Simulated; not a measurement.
# Tl on the Li site in LiBr: how the atoms around it move

Tl on the Li site in LiBr, a crystal with space group Fm3̄m: neutral, in a supercell of 54 atoms. The atoms were relaxed with PBE.

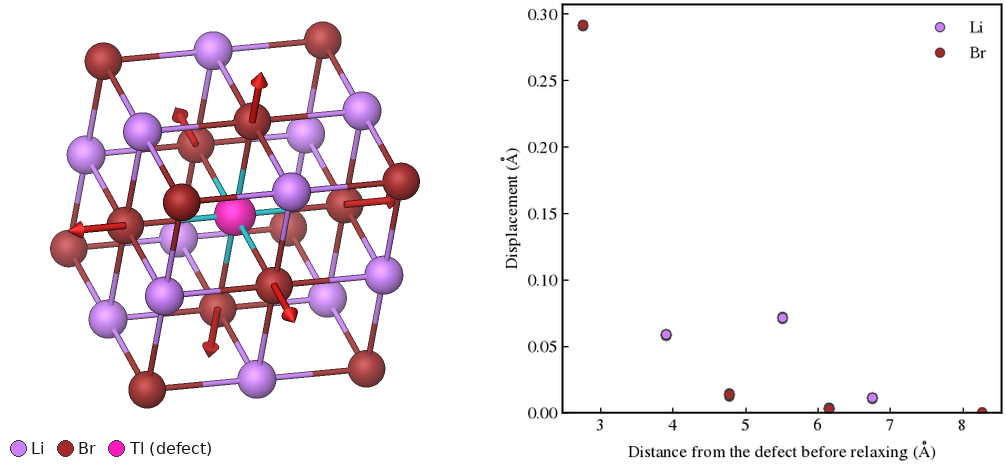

Left: the surroundings of the defect before relaxing, with arrows 5 times as long as the displacements. Right: how far each other atom moves.

The nearest neighbours of the Tl atom are six Br. Their distance from it grows from 2.75 to 3.05 Å on average. The largest displacement of another atom is 0.29 Å; beyond 5.8 Å, half the shortest distance between a defect and its periodic image, no atom moves by more than 0.02 Å.

Run time: 37 s on 4 threads of Arm Neoverse N1, shared host (relaxation of atoms, PBE, Li26TlBr27, 54 atoms, k-mesh 1×1×1, cutoff 420 eV).
